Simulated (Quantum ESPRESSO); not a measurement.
Consider Bi2O3 (P-3m1).

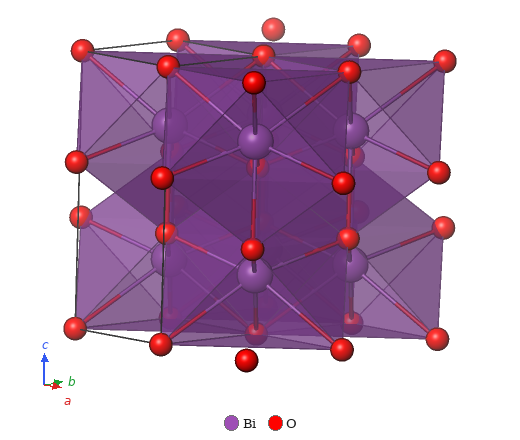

The structure (bismuth purple, oxygen red). Bonds to atoms that aren't drawn are left out. 2×2×1 cells are drawn. Some periodic images of atoms are drawn too.

```
Bi O
1.0
     3.85352    0.00000    0.00000
    -1.92676    3.33725    0.00000
     0.00000    0.00000    5.92726
Bi O
2 3
Cartesian
  0.0000 2.2248 1.4434
  1.9268 1.1124 4.4839
  0.0000 0.0000 0.0000
  0.0000 2.2248 3.7432
  1.9268 1.1124 2.1841
```

Absorber: atom 4, with 1 Bi at 2.30 Å and 3 Bi at 2.34 Å (tetrahedral, site symmetry 3m). Method: Quantum ESPRESSO XSpectra, LDA, full core hole (charged cell), 15-atom cell with 6.7 Å between holes, 4×4×4 k points, dipole transitions, Lorentzian half width 0.3 eV up to 4 eV, rising linearly to 2.5 eV at 25 eV (counted from xe0, 0.6 eV below the zero used here), without spin-orbit coupling.

Q: Where do the maxima of the O K edge fall?

Main maxima up to 24 eV above the zero (height): 3.3 eV (3.14) and 13.6 eV (1.04). A K edge sees empty p states on the absorber. The total-energy difference plus the lowest empty eigenvalue puts the zero at 533.45 eV. One term is added: -8.83 eV, since the hole is spin-paired here and a spin-polarised one costs that much less in the free atom (computed apart). The photon energy is then 524.62 eV. The functional and the charged cell's background leave an error in such absolute values: in the free atom LDA prices this hole 4.1 eV below PBE (computed apart), and PBE is itself good to a few eV.

The O K spectrum (energy from the lowest empty level; intensity scaled to a mean of 1 over the first 20 eV; the points at xe0, where the cut of filled states can leave a spike, are interpolated; polarised curves are means over the symmetry-equivalent atoms):

```
E (eV)  isotropic  ε ⊥ c  ε ∥ c
  -2.0       0.05   0.05   0.05
  -0.5       0.12   0.11   0.15
   1.0       0.90   0.68   1.32
   2.5       2.08   2.30   1.65
   4.0       2.04   2.20   1.71
   5.5       0.57   0.57   0.56
   7.0       0.52   0.37   0.83
   8.5       0.55   0.36   0.95
  10.0       0.67   0.53   0.96
  11.5       0.83   0.87   0.76
  13.0       1.02   1.19   0.67
  14.5       1.03   1.18   0.74
  16.0       0.99   1.08   0.81
  17.5       0.83   0.83   0.84
  19.0       0.71   0.69   0.74
  20.5       0.71   0.70   0.74
  22.0       0.77   0.72   0.86
  23.5       0.83   0.75   0.97
  25.0       0.87   0.82   0.97
  26.5       0.85   0.85   0.86
  28.0       0.80   0.82   0.77
  29.5       0.75   0.78   0.71
  31.0       0.71   0.74   0.67
```

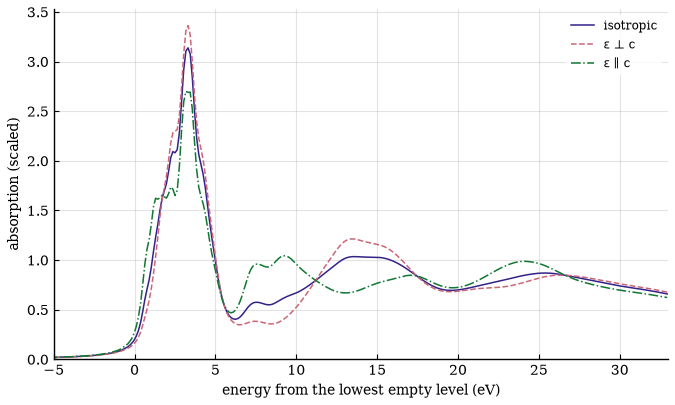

The O K edge.

The crystal has 2 inequivalent O sites and not all are shown here, while a measurement adds them all. The structure is a computed Materials Project entry and may be a hypothetical form.

What the underlying runs cost (LDA, Bi2O3, cutoff 50 Ry), on shared hosts:

| program | run | atoms | k-mesh | core hole | hardware | wall time |
| --- | --- | --- | --- | --- | --- | --- |
| Quantum ESPRESSO's pw.x | SCF | 5 | 8×8×5 | – | 4 MPI ranks of Intel Xeon Platinum 8488C (Sapphire Rapids) | 27 s |
| Quantum ESPRESSO's pw.x | SCF | 15 | 4×4×4 | FCH | 4 MPI ranks of Intel Xeon Platinum 8488C (Sapphire Rapids) | 2.1 min |
| Quantum ESPRESSO's xspectra.x | a stored spectrum broadened anew | 15 | 4×4×4 | FCH | 1 thread of Intel Xeon Platinum 8488C (Sapphire Rapids) | 3.4 s |

Each time is that of one step. Some steps read the files of earlier runs, which need not all be listed here.

[Banner, clock and machine lines of the logs are left out without a mark of their own.]

[Logs are printed without paths, hosts, clocks, repeated set-up lines and the standing remarks that a program may print on its own settings, such as how far it seeks lower states.]

[Hosts, paths, dates, database ids (printed as entryN), source tags and the programs' standing remarks are cut or masked in the printed files.]

[Lists of maxima count a maximum above −3 eV only where it reaches 4 % of the highest in the window and stands out from its surroundings by 2 % of it (1.5 % where it reaches 55 %); shoulders and weaker maxima are passed over, and of the rest the first, up to two pre-edge ones and the few strongest are named.]

[This study's Quantum ESPRESSO runs used version 7.5.]
